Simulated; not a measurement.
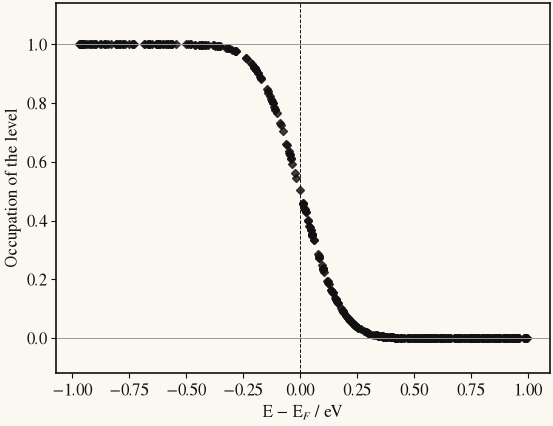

Occupations of the one-electron levels of the k mesh against their energy, from a run on MnS, space group R-3m, 4 atoms in the cell, with the program.

Q: Which smearing scheme was used (Fermi-Dirac, Gaussian, Methfessel-Paxton or cold), and about what width?

A: Gaussian smearing with a width of 0.2 eV. The occupations stay between 0 and 1 and die off fast, as an error function; the slope at the Fermi level is 1/(√π × width).

Q: Is that width safe?

A: It is wide: energies, forces and moments pick up smearing errors, and small gaps get partly filled, so it should be reduced or extrapolated to zero width.

Time and hardware: the run behind this (4 atoms in its input) needed 31 s of wall time on one thread of Arm Neoverse V2. The host was shared with other jobs. The program was a development build.
